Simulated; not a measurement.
# AlNi3 (Pm-3m): from the first guess to the electronic structure

What volume does AlNi3 (Pm-3m) take, and is it a metal or an insulator at this level? The pressure is brought towards zero step by step, and the electronic structure follows.

Program: an electronic-structure code. Level of theory: DFT r²SCAN, scalar-relativistic, plane waves, PAW (the target; the first runs use scalar-relativistic PBE). These are calculated values, not measurements.

## (1) The system as given

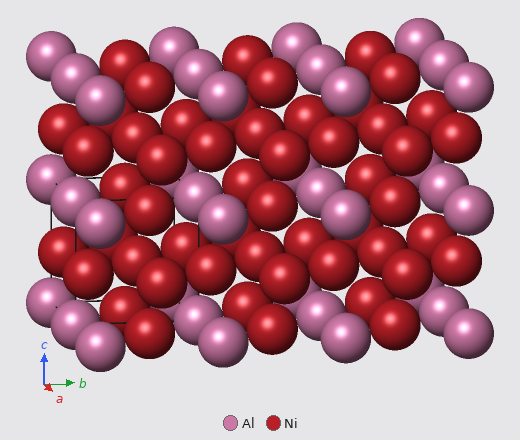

The starting structure, seen slightly off an axis (aluminium pink, nickel red). 2×3×2 cells are drawn. Atoms on the faces are drawn again on the opposite ones.

As a file:

```
Al Ni
1.0
     3.52305    0.00000    0.00000
     0.00000    3.52305    0.00000
     0.00000    0.00000    3.52305
Al Ni
1 3
Direct
  0.00000 0.00000 0.00000
  0.00000 0.50000 0.50000
  0.50000 0.00000 0.50000
  0.50000 0.50000 0.00000
```

Starting moments: Ni 0.80 μB.

## (2) The first run (PBE, 6×6×6 mesh)

The input, input.yaml:

```yaml
crystal:
  lattice:
    - [3.5230547267, 0.0, 0.0]
    - [0.0, 3.5230547267, 0.0]
    - [0.0, 0.0, 3.5230547267]
  atoms:
    - { symbol: Al, position: [0.0, 0.0, 0.0] }
    - { symbol: Ni, position: [0.0, 0.5, 0.5], spin: 0.8 }
    - { symbol: Ni, position: [0.5, 0.0, 0.5], spin: 0.8 }
    - { symbol: Ni, position: [0.5, 0.5, 0.0], spin: 0.8 }
basis:
  ecutwfc: 420
  ecutrho_ratio: 4
kpoints:
  mp_grid: { grid: [6, 6, 6] }
hamiltonian:
  xc: pbe
scf:
  occupations: { method: gaussian, width: 0.05 }
output:
  forces: true
  stress: true
  eigenvalues: true
  populations: true
magnetization:
  spin_polarized: true
```

Run with:

```
$ dft run input.yaml --threads 2 --pin off --max-ram 5120MiB --backend cpu --events-out ev --progress --plain --runs-dir out
```

The log of the run, cut to the lines that bear on the results:

```text
Warning: RAYON_NUM_THREADS=2 ignored (pool sized by the plan → 2); use --threads N
[...]
Pseudopotentials: kind: paw
Pseudopotential: Al, paw, valence charge 3, recommended cutoff 420 eV (normal), Al.paw
Pseudopotential: Ni, paw, valence charge 18, recommended cutoff 420 eV (normal), Ni.paw
Functional definition: PBE
[...]
Crystal: 4 atoms, lattice volume = 43.728 Å³
Basis set: ecut = 420 eV, 847 PW (Γ), exchange–correlation on 48×48×48 points (8 copies of the dense FFT grid, shifted against one another)
Bands: 36, of which v1, the nominal top of the filled ones, is band 29 counted from 1 (28 counted from 0)
Symmetry: 48 space group operations
Space group: Pm-3m (ITA 221), of the structure as read, at distance tolerance 3.5e-5 Å
Magnetic group: BNS 221.92 (UNI 1594), of the structure as read, at distance tolerance 3.5e-5 Å
k-points: 20 of 216
[...]
Starting moments: Σ|m| = 2.4 μB on 3 of 4 sites
[...]
SCF iter   1: F=—  HF=-18055.600264 eV  |F-HF|=—  |Δ(HF+E_count)|=         —  Δρ=9.27e-2 (↑9.27e-2 ↓3.39e-2)  dr2=2.19e0  dr2_m=1.04e0  M=0.904 μB ∫|m|=1.122 μB  β_m=0.30  ethr=3.10e-3  ⟨swp⟩=6.0  Hψ=5174  notcnv=0  defer=10
[...]
spin=Collinear: Resta preconditioning applied to the charge; magnetization (m = ρ↑ − ρ↓) channel mixes plain (no charge-response kernel on spin).
[...]
spin=Collinear: Kerker preconditioning applied to the charge; magnetization (m = ρ↑ − ρ↓) channel mixes plain (no charge-response kernel on spin).
[...]
SCF iter  13: F=-18058.360377 eV  HF=-18058.360377 eV  |F-HF|=1.35e-10  |Δ(HF+E_count)|=  3.49e-10  Δρ=4.50e-7 (↑4.31e-7 ↓4.50e-7)  dr2=2.13e-10  dr2_m=6.11e-13  M=0.749 μB ∫|m|=0.967 μB  ethr=1.12e-11  ⟨swp⟩=7.3  Hψ=6039  notcnv=0
[...]
SCF converged after 13 iterations
Magnetization: 0.7494 μB (28.8747 up, 28.1253 down)
Absolute magnetization: 0.9678 μB (∫|ρ↑−ρ↓|, with the PAW one-centre terms)
Spin contamination: 0.0088 ħ² per cell (⟨S²⟩ above its minimum at these occupations)
Per-site moments (μB) at R_I (Å): [(-0.020073362664155558, 1.0276100536931165), (0.28162564916798183, 1.0276100536931165), (0.28162564916798144, 1.0276100536931165), (0.2816256491679819, 1.0276100536931165)]
Free energy (F): -18058.360377 eV
[...]
E sigma→0 (E₀):  -18058.358596 eV
Entropy (-TS):   -0.003561 eV (-0.890 meV/atom)
Fermi energy:    16.467016 eV
[...]
--- Forces (eV/Å), atoms counted from 1 ---
  atom   1  Al    -0.00000000     0.00000000     0.00000000
  atom   2  Ni     0.00000000     0.00000000    -0.00000000
  atom   3  Ni     0.00000000    -0.00000000    -0.00000000
  atom   4  Ni     0.00000000    -0.00000000     0.00000000
[...]
--- Stress (GPa, compression-positive) ---
        7.366306       0.000000       0.000000
       -0.000000       7.366306       0.000000
        0.000000       0.000000       7.366306
  P = ⅓ Tr σ = 7.3663 GPa (73.663 kbar)
--- Band table (eV; the first three rows and the last of 40) ---
[...]
--- Löwdin populations: 4 sites ---
  site symbol       q [e]    m [muB]
     0     Al      3.5581    -0.0572
     1     Ni     17.6237     0.2796
     2     Ni     17.6237     0.2796
     3     Ni     17.6237     0.2796
  spilling = 0.010017 (of n_electrons = 57.000000)
```

Wall time 8.3 s (2 threads of AMD EPYC (Zen 3), shared host); peak memory 0.4 GiB.

This gives: volume 10.932 Å³/atom, pressure 7.37 GPa, no gap, moments in the atoms' spheres Ni 0.28 μB.

## (3) Next volume: 11.469 Å³/atom (PBE, 6×6×6 mesh)

The input, input.yaml:

```yaml
crystal:
  lattice:
    - [3.5798065113, 0.0, 0.0]
    - [0.0, 3.5798065113, 0.0]
    - [0.0, 0.0, 3.5798065113]
  atoms:
    - { symbol: Al, position: [0.0, 0.0, 0.0] }
    - { symbol: Ni, position: [0.0, 0.5, 0.5], spin: 0.31 }
    - { symbol: Ni, position: [0.5, 0.0, 0.5], spin: 0.31 }
    - { symbol: Ni, position: [0.5, 0.5, 0.0], spin: 0.31 }
basis:
  ecutwfc: 420
  ecutrho_ratio: 4
kpoints:
  mp_grid: { grid: [6, 6, 6] }
hamiltonian:
  xc: pbe
scf:
  occupations: { method: gaussian, width: 0.05 }
output:
  forces: true
  stress: true
  eigenvalues: true
  populations: true
magnetization:
  spin_polarized: true
```

Run with:

```
$ dft run input.yaml --threads 2 --pin off --max-ram 5120MiB --backend cpu --events-out ev --progress --plain --runs-dir out
```

The log of the run, cut to the lines that bear on the results:

```text
Warning: RAYON_NUM_THREADS=2 ignored (pool sized by the plan → 2); use --threads N
[...]
[... 4 set-up lines as earlier in the session ...]
[...]
Crystal: 4 atoms, lattice volume = 45.875 Å³
Basis set: ecut = 420 eV, 895 PW (Γ), exchange–correlation on 48×48×48 points (8 copies of the dense FFT grid, shifted against one another)
Bands: 35, of which v1, the nominal top of the filled ones, is band 29 counted from 1 (28 counted from 0)
[... 1 set-up line as earlier in the session ...]
Space group: Pm-3m (ITA 221), of the structure as read, at distance tolerance 3.6e-5 Å
Magnetic group: BNS 221.92 (UNI 1594), of the structure as read, at distance tolerance 3.6e-5 Å
k-points: 20 of 216
[...]
Starting moments: Σ|m| = 0.93 μB on 3 of 4 sites
[...]
Free energy (F): -18058.394017 eV
[...]
E sigma→0 (E₀):  -18058.392237 eV
Entropy (-TS):   -0.003560 eV (-0.890 meV/atom)
Fermi energy:    15.516520 eV
[...]
--- Forces (eV/Å), atoms counted from 1 ---
  atom   1  Al    -0.00000000     0.00000000     0.00000000
  atom   2  Ni     0.00000000    -0.00000000     0.00000000
  atom   3  Ni     0.00000000    -0.00000000     0.00000000
  atom   4  Ni     0.00000000    -0.00000000     0.00000000
[...]
--- Stress (GPa, compression-positive) ---
       -1.930064      -0.000000       0.000000
       -0.000000      -1.930064       0.000000
        0.000000       0.000000      -1.930064
  P = ⅓ Tr σ = -1.9301 GPa (-19.301 kbar)
--- Band table (eV; the first three rows and the last of 40) ---
[...]
--- Löwdin populations: 4 sites ---
  site symbol       q [e]    m [muB]
     0     Al      3.5691    -0.0614
     1     Ni     17.6196     0.2820
     2     Ni     17.6196     0.2820
     3     Ni     17.6196     0.2820
  spilling = 0.010039 (of n_electrons = 57.000000)
```

It took 8.5 s on 2 threads of AMD EPYC (Zen 3), shared host; peak memory 0.4 GiB.

Result: volume 11.469 Å³/atom, pressure -1.93 GPa, no gap, moments in the atoms' spheres Ni 0.28 μB.

## (4) Volume 11.345 Å³/atom (PBE, 6×6×6 mesh)

input.yaml, as its differences from that of step 3:

```diff
@@ -2,5 +2,5 @@
   lattice:
-    - [3.5798065113, 0.0, 0.0]
-    - [0.0, 3.5798065113, 0.0]
-    - [0.0, 0.0, 3.5798065113]
+    - [3.5668951621, 0.0, 0.0]
+    - [0.0, 3.5668951621, 0.0]
+    - [0.0, 0.0, 3.5668951621]
   atoms:
```

Run with:

```
$ dft run input.yaml --threads 2 --pin off --max-ram 5120MiB --backend cpu --events-out ev --progress --plain --runs-dir out
```

The log of the run, cut to the lines that bear on the results:

```text
Warning: RAYON_NUM_THREADS=2 ignored (pool sized by the plan → 2); use --threads N
[...]
[... 4 set-up lines as earlier in the session ...]
[...]
Crystal: 4 atoms, lattice volume = 45.381 Å³
Basis set: ecut = 420 eV, 895 PW (Γ), exchange–correlation on 48×48×48 points (8 copies of the dense FFT grid, shifted against one another)
Bands: 35, of which v1, the nominal top of the filled ones, is band 29 counted from 1 (28 counted from 0)
[... 2 set-up lines as earlier in the session ...]
Magnetic group: BNS 221.92 (UNI 1594), of the structure as read, at distance tolerance 3.6e-5 Å
k-points: 20 of 216
[...]
Starting moments: Σ|m| = 0.93 μB on 3 of 4 sites
[...]
Free energy (F): -18058.397065 eV
[...]
E sigma→0 (E₀):  -18058.395289 eV
Entropy (-TS):   -0.003552 eV (-0.888 meV/atom)
Fermi energy:    15.727517 eV
[...]
--- Forces (eV/Å), atoms counted from 1 ---
  atom   1  Al    -0.00000000    -0.00000000    -0.00000000
  atom   2  Ni     0.00000000     0.00000000    -0.00000000
  atom   3  Ni     0.00000000    -0.00000000    -0.00000000
  atom   4  Ni     0.00000000     0.00000000     0.00000000
[...]
--- Stress (GPa, compression-positive) ---
       -0.004333       0.000000       0.000000
        0.000000      -0.004333       0.000000
        0.000000       0.000000      -0.004333
  P = ⅓ Tr σ = -0.0043 GPa (-0.043 kbar)
--- Band table (eV; the first three rows and the last of 40) ---
[...]
--- Löwdin populations: 4 sites ---
  site symbol       q [e]    m [muB]
     0     Al      3.5667    -0.0605
     1     Ni     17.6204     0.2814
     2     Ni     17.6204     0.2814
     3     Ni     17.6204     0.2814
  spilling = 0.010035 (of n_electrons = 57.000000)
```

Wall time 9.8 s (2 threads of AMD EPYC (Zen 3), shared host); peak memory 0.39 GiB.

This gives: volume 11.345 Å³/atom, pressure 0.00 GPa, metallic, moments in the atoms' spheres Ni 0.28 μB.

## (5) First run at r²SCAN

The input, input.yaml:

```yaml
crystal:
  lattice:
    - [3.5668951621, 0.0, 0.0]
    - [0.0, 3.5668951621, 0.0]
    - [0.0, 0.0, 3.5668951621]
  atoms:
    - { symbol: Al, position: [0.0, 0.0, 0.0] }
    - { symbol: Ni, position: [0.0, 0.5, 0.5], spin: 0.8 }
    - { symbol: Ni, position: [0.5, 0.0, 0.5], spin: 0.8 }
    - { symbol: Ni, position: [0.5, 0.5, 0.0], spin: 0.8 }
basis:
  ecutwfc: 500
  ecutrho_ratio: 4
kpoints:
  mp_grid: { grid: [12, 12, 12] }
hamiltonian:
  xc: r2scan
scf:
  occupations: { method: gaussian, width: 0.05 }
output:
  forces: true
  stress: true
  eigenvalues: true
  populations: true
magnetization:
  spin_polarized: true
```

Run with:

```
$ dft run input.yaml --threads 2 --pin off --max-ram 5120MiB --backend cpu --events-out ev --progress --plain --runs-dir out
```

The log of the run, cut to the lines that bear on the results:

```text
Warning: RAYON_NUM_THREADS=2 ignored (pool sized by the plan → 2); use --threads N
[...]
[... 1 set-up line as earlier in the session ...]
Pseudopotential: Al, paw, valence charge 3, recommended cutoff 500 eV (meta_gga), Al.paw
Pseudopotential: Ni, paw, valence charge 18, recommended cutoff 500 eV (meta_gga), Ni.paw
Functional definition: r2SCAN
[...]
Crystal: 4 atoms, lattice volume = 45.381 Å³
Basis set: ecut = 500 eV, 1189 PW (Γ), exchange–correlation on 108×108×108 points (64 copies of the dense FFT grid, shifted against one another)
Bands: 36, of which v1, the nominal top of the filled ones, is band 29 counted from 1 (28 counted from 0)
[... 2 set-up lines as earlier in the session ...]
Magnetic group: BNS 221.92 (UNI 1594), of the structure as read, at distance tolerance 3.6e-5 Å
k-points: 84 of 1728
[...]
Starting moments: Σ|m| = 2.4 μB on 3 of 4 sites
[...]
Free energy (F): -18077.947458 eV
[...]
E sigma→0 (E₀):  -18077.946084 eV
Entropy (-TS):   -0.002747 eV (-0.687 meV/atom)
Fermi energy:    15.644558 eV
[...]
--- Forces (eV/Å), atoms counted from 1 ---
  atom   1  Al    -0.00000000     0.00000000    -0.00000000
  atom   2  Ni     0.00000000     0.00000000     0.00000000
  atom   3  Ni    -0.00000000    -0.00000000     0.00000000
  atom   4  Ni    -0.00000000    -0.00000000    -0.00000000
[...]
--- Stress (GPa, compression-positive) ---
       -6.418199       0.000000       0.000000
       -0.000000      -6.418199       0.000000
        0.000000       0.000000      -6.418199
  P = ⅓ Tr σ = -6.4182 GPa (-64.182 kbar)
--- Band table (eV; the first three rows and the last of 168) ---
[...]
--- Löwdin populations: 4 sites ---
  site symbol       q [e]    m [muB]
     0     Al      3.5791    -0.0985
     1     Ni     17.6114     0.3696
     2     Ni     17.6114     0.3696
     3     Ni     17.6114     0.3696
  spilling = 0.010291 (of n_electrons = 57.000000)
```

It took 82 s on 2 threads of AMD EPYC (Zen 3), shared host; peak memory 0.66 GiB.

Result: volume 11.345 Å³/atom, pressure -6.42 GPa, metallic, moments in the atoms' spheres Ni 0.38 μB.

## (6) Next volume: 10.860 Å³/atom

The input, input.yaml:

```yaml
crystal:
  lattice:
    - [3.5152783862, 0.0, 0.0]
    - [0.0, 3.5152783862, 0.0]
    - [0.0, 0.0, 3.5152783862]
  atoms:
    - { symbol: Al, position: [0.0, 0.0, 0.0] }
    - { symbol: Ni, position: [0.0, 0.5, 0.5], spin: 0.41 }
    - { symbol: Ni, position: [0.5, 0.0, 0.5], spin: 0.41 }
    - { symbol: Ni, position: [0.5, 0.5, 0.0], spin: 0.41 }
basis:
  ecutwfc: 500
  ecutrho_ratio: 4
kpoints:
  mp_grid: { grid: [12, 12, 12] }
hamiltonian:
  xc: r2scan
scf:
  occupations: { method: gaussian, width: 0.05 }
output:
  forces: true
  stress: true
  eigenvalues: true
  populations: true
magnetization:
  spin_polarized: true
```

Run with:

```
$ dft run input.yaml --threads 2 --pin off --max-ram 5120MiB --backend cpu --events-out ev --progress --plain --runs-dir out
```

The log of the run, cut to the lines that bear on the results:

```text
Warning: RAYON_NUM_THREADS=2 ignored (pool sized by the plan → 2); use --threads N
[...]
[... 4 set-up lines as earlier in the session ...]
[...]
Crystal: 4 atoms, lattice volume = 43.439 Å³
Basis set: ecut = 500 eV, 1141 PW (Γ), exchange–correlation on 108×108×108 points (64 copies of the dense FFT grid, shifted against one another)
Bands: 35, of which v1, the nominal top of the filled ones, is band 29 counted from 1 (28 counted from 0)
[... 2 set-up lines as earlier in the session ...]
Magnetic group: BNS 221.92 (UNI 1594), of the structure as read, at distance tolerance 3.5e-5 Å
k-points: 84 of 1728
[...]
Starting moments: Σ|m| = 1.23 μB on 3 of 4 sites
[...]
Free energy (F): -18077.976897 eV
[...]
E sigma→0 (E₀):  -18077.975606 eV
Entropy (-TS):   -0.002581 eV (-0.645 meV/atom)
Fermi energy:    16.509213 eV
[...]
--- Forces (eV/Å), atoms counted from 1 ---
  atom   1  Al    -0.00000000     0.00000000    -0.00000000
  atom   2  Ni     0.00000000     0.00000000    -0.00000000
  atom   3  Ni    -0.00000000    -0.00000000    -0.00000000
  atom   4  Ni     0.00000000    -0.00000000     0.00000000
[...]
--- Stress (GPa, compression-positive) ---
        1.905386       0.000000       0.000000
        0.000000       1.905386      -0.000000
        0.000000       0.000000       1.905386
  P = ⅓ Tr σ = 1.9054 GPa (19.054 kbar)
--- Band table (eV; the first three rows and the last of 168) ---
[...]
--- Löwdin populations: 4 sites ---
  site symbol       q [e]    m [muB]
     0     Al      3.5645    -0.0904
     1     Ni     17.6172     0.3538
     2     Ni     17.6172     0.3538
     3     Ni     17.6172     0.3538
  spilling = 0.010247 (of n_electrons = 57.000000)
```

Run time: 81 s. Hardware: 2 threads of AMD EPYC (Zen 3), shared host; peak memory 0.65 GiB.

Result: volume 10.860 Å³/atom, pressure 1.91 GPa, no gap, moments in the atoms' spheres Ni 0.36 μB.

## (7) Next volume: 10.961 Å³/atom

The input, input.yaml:

```yaml
crystal:
  lattice:
    - [3.5261669241, 0.0, 0.0]
    - [0.0, 3.5261669241, 0.0]
    - [0.0, 0.0, 3.5261669241]
  atoms:
    - { symbol: Al, position: [0.0, 0.0, 0.0] }
    - { symbol: Ni, position: [0.0, 0.5, 0.5], spin: 0.4 }
    - { symbol: Ni, position: [0.5, 0.0, 0.5], spin: 0.4 }
    - { symbol: Ni, position: [0.5, 0.5, 0.0], spin: 0.4 }
basis:
  ecutwfc: 500
  ecutrho_ratio: 4
kpoints:
  mp_grid: { grid: [12, 12, 12] }
hamiltonian:
  xc: r2scan
scf:
  occupations: { method: gaussian, width: 0.05 }
output:
  forces: true
  stress: true
  eigenvalues: true
  populations: true
magnetization:
  spin_polarized: true
```

Run with:

```
$ dft run input.yaml --threads 2 --pin off --max-ram 5120MiB --backend cpu --events-out ev --progress --plain --runs-dir out
```

The log of the run, cut to the lines that bear on the results:

```text
Warning: RAYON_NUM_THREADS=2 ignored (pool sized by the plan → 2); use --threads N
[...]
[... 4 set-up lines as earlier in the session ...]
[...]
Crystal: 4 atoms, lattice volume = 43.844 Å³
Basis set: ecut = 500 eV, 1141 PW (Γ), exchange–correlation on 108×108×108 points (64 copies of the dense FFT grid, shifted against one another)
Bands: 35, of which v1, the nominal top of the filled ones, is band 29 counted from 1 (28 counted from 0)
[... 2 set-up lines as earlier in the session ...]
Magnetic group: BNS 221.92 (UNI 1594), of the structure as read, at distance tolerance 3.5e-5 Å
k-points: 84 of 1728
[...]
Starting moments: Σ|m| = 1.2 μB on 3 of 4 sites
[...]
Free energy (F): -18077.979260 eV
[...]
E sigma→0 (E₀):  -18077.977930 eV
Entropy (-TS):   -0.002662 eV (-0.665 meV/atom)
Fermi energy:    16.322784 eV
[...]
--- Forces (eV/Å), atoms counted from 1 ---
  atom   1  Al    -0.00000000    -0.00000000     0.00000000
  atom   2  Ni     0.00000000    -0.00000000     0.00000000
  atom   3  Ni     0.00000000    -0.00000000     0.00000000
  atom   4  Ni     0.00000000     0.00000000     0.00000000
[...]
--- Stress (GPa, compression-positive) ---
       -0.006107       0.000000       0.000000
        0.000000      -0.006107       0.000000
        0.000000       0.000000      -0.006107
  P = ⅓ Tr σ = -0.0061 GPa (-0.061 kbar)
--- Band table (eV; the first three rows and the last of 168) ---
[...]
--- Löwdin populations: 4 sites ---
  site symbol       q [e]    m [muB]
     0     Al      3.5676    -0.0921
     1     Ni     17.6159     0.3569
     2     Ni     17.6159     0.3569
     3     Ni     17.6159     0.3569
  spilling = 0.010256 (of n_electrons = 57.000000)
```

Run time: 84 s. Hardware: 2 threads of AMD EPYC (Zen 3), shared host; peak memory 0.65 GiB.

In short: volume 10.961 Å³/atom, pressure -0.01 GPa, metallic, moments in the atoms' spheres Ni 0.36 μB.

## (8) Pressure against volume so far

| step | level | mesh | relaxed | volume (Å³/atom) | pressure (GPa) |
| --- | --- | --- | --- | --- | --- |
| 2 | PBE | 6×6×6 | nothing | 10.932 | 7.37 |
| 3 | PBE | 6×6×6 | nothing | 11.469 | -1.93 |
| 4 | PBE | 6×6×6 | nothing | 11.345 | 0.00 |
| 5 | r²SCAN | 12×12×12 | nothing | 11.345 | -6.42 |
| 6 | r²SCAN | 12×12×12 | nothing | 10.860 | 1.91 |
| 7 | r²SCAN | 12×12×12 | nothing | 10.961 | -0.01 |

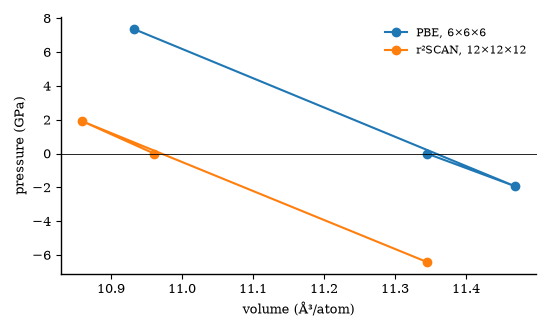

Pressure against volume, run by run.

(Continued in part 2 of 2.)
